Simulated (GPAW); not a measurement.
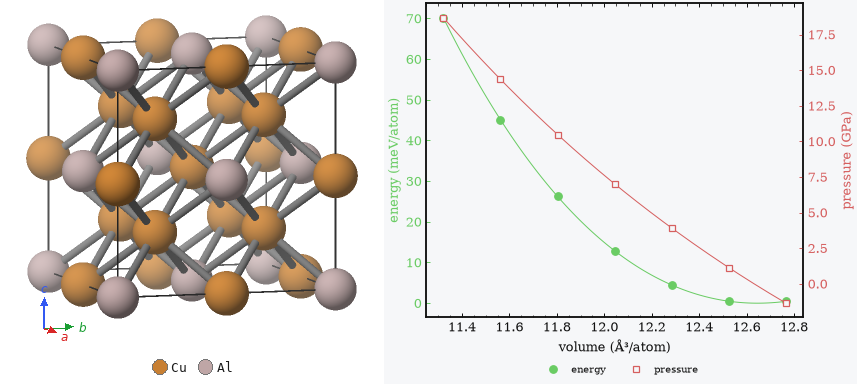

The plot gives the computed energy and pressure against volume for AlCu₃, space group Fm-3m (No. 225). The conventional cell is drawn beside the plot.

Cell as given: a = 4.084 Å, b = 4.084 Å, c = 4.084 Å, α = 60.00°, β = 60.00°, γ = 60.00°; 4 atoms.

Computed with GPAW 26.7.0: PAW DFT in plane waves, on a grid or in atomic orbitals, no spin polarisation; energies at scaled volumes of the given cell, shape and fractions fixed, counted from the fit's minimum, third-order Birch-Murnaghan fit. Level: PBE.

- k mesh: 8×8×8
- occupations: Fermi–Dirac
- smearing width: 0.05 eV
- potentials: GPAW PAW data sets (gpaw data 1.2.1)
- wave cutoff: 600 eV
- program settings: basis pw

What equilibrium volume and bulk modulus follow from the curve?

Answer. A third-order Birch–Murnaghan fit gives V0 = 12.65 Å³/atom, B0 = 131 GPa and B′ = 4.8.

What does the pressure do across the range?

Answer. It falls from 18.69 GPa at volume 11.32 Å³/atom to −1.36 GPa at 12.77 Å³/atom, and changes sign near 12.63 Å³/atom.

Timing: the PBE equation of state behind this (4 atoms in its input) took 5.1 min (wall time) on one thread of Arm Neoverse V1. The host was shared with other jobs.
